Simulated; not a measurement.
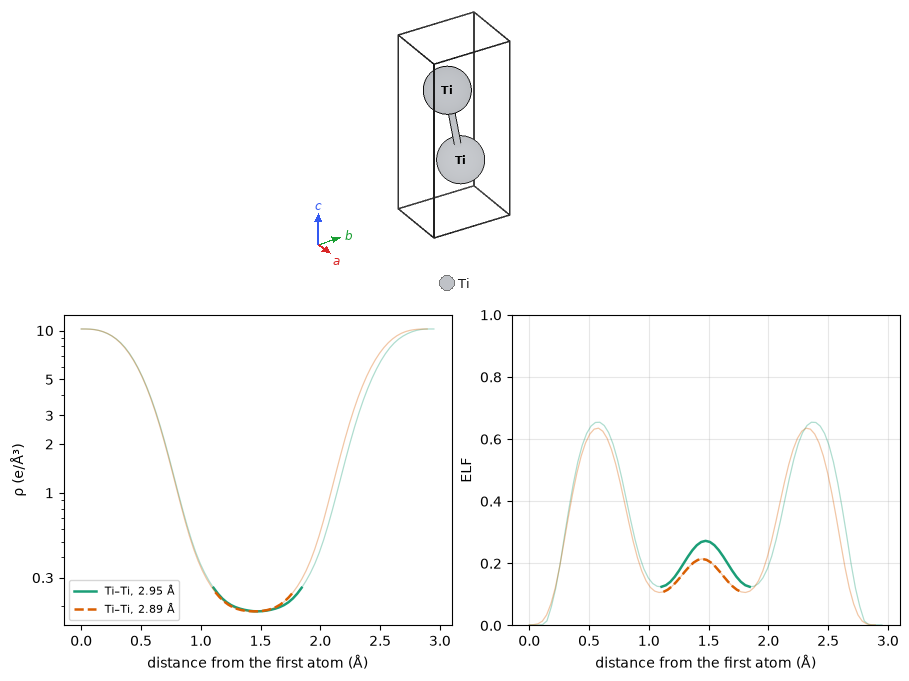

Figure 1: Ti. Valence electron density and ELF along straight lines between neighbouring atoms. Thin, pale parts lie inside the atomic spheres. The structure is drawn too.

Space group P6₃/mmc; spin-polarised.

Theory: DFT, PBE, PAW with the program's default frozen-core files, scalar-relativistic.

In a PAW calculation such maps are meaningful between the atoms, not at the nuclei.

The calculation's input:

```
crystal:
  lattice:
    - [2.95, 0.0, 0.0]
    - [-1.475, 2.5547749412, 0.0]
    - [0.0, 0.0, 4.68]
  atoms:
    - { symbol: Ti, position: [0.3333333333, 0.6666666667, 0.25], spin: 0.05 }
    - { symbol: Ti, position: [0.6666666667, 0.3333333333, 0.75], spin: 0.05 }
magnetization:
  spin_polarized: true
  magnetic_field: 1000
kpoints:
  mp_grid: { grid: [13, 13, 7] }
scf:
  occupations: { method: fermi_dirac, width: 0.05 }
  convergence: { dr2_threshold: 1.0e-10 }
  lower_state_search: "off"
hamiltonian:
  xc: pbe
  pseudopotentials: { kind: paw }
output:
  forces: true
  stress: true
  eigenvalues: true
  write_density: true
  write_potential: true
  elf: true
  volumetric_format: npy
```

Command:

```sh
dft run input.yaml --threads 1 --pin off --max-ram 3072MiB --backend cpu --events-out ev --progress --plain --runs-dir out
```

Below, planes, directions and counts refer to the conventional cell (a = 2.95 Å, b = 2.95 Å, c = 4.68 Å, α = 90.00°, β = 90.00°, γ = 120.00°).

Question: What can be read from the curves?

Answer: Ti–Ti (2.95 Å): ρ is about 0.19 e/Å³ halfway; the ELF is about 0.25 at the midpoint; no localised pair shows between them.
Ti–Ti (2.89 Å): the density is about 0.19 e/Å³ at the midpoint; the ELF is about 0.20 at the midpoint: no shared electron pair shows on this line.

The run behind this (2 atoms in its input) took 15 s of wall time on one thread of Arm Neoverse N1, with a peak memory of 0.34 GiB. The host was shared with other jobs. The program was a development build.
